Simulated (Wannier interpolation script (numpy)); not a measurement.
# The intrinsic spin Hall effect of ZrTi

ZrTi in the hexagonal space group P6̄m2, a = 3.109 Å and c = 4.920 Å. The sum runs over 75 × 75 × 45 k-points of a Wannier model, built from a PBE run with spin–orbit coupling in the unnamed code on 5 × 5 × 3 points, with Fermi occupations at 300 K. Here σ^z_xy means spin along z carried along x by a field along y, in units of (ħ/e) S/cm; papers that use ħ/2e print twice the number. Here x lies along a and z along c.

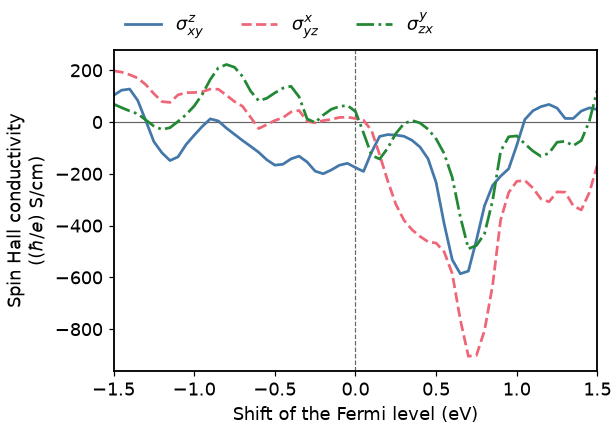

At the Fermi level the component σ^z_xy is −176 (ħ/e) S/cm. It is sensitive to the filling: within 0.1 eV to either side it ranges from −191 to −116 (ħ/e) S/cm. σ^z_xy lies farthest from zero at +0.65 eV, with −586 (ħ/e) S/cm. Other potentials or Wannier functions can move such values by a tenth or more. Small kinks in the curve can come from the finite mesh. The other components shown are σ^x_yz = 13 and σ^y_zx = 40 (ħ/e) S/cm at the Fermi level, so the response depends on how spin and current lie to the crystal axes. Moving along the axis means filling or emptying the same bands, so it only hints at what an alloy would do. What impurities add to the effect isn't part of this sum. Whether ZrTi takes this structure at room conditions isn't tested here.

Values given without a source come from calculations.

Run time: 38 s on 4 threads of AMD EPYC 9R14 (Zen 4), shared host (Wannier interpolation script, sums over meshes up to 75×75×45, PBE, spin-orbit, ZrTi, 2 atoms, k-mesh 5×5×3, cutoff 420 eV). The earlier runs whose files it reads are not counted.
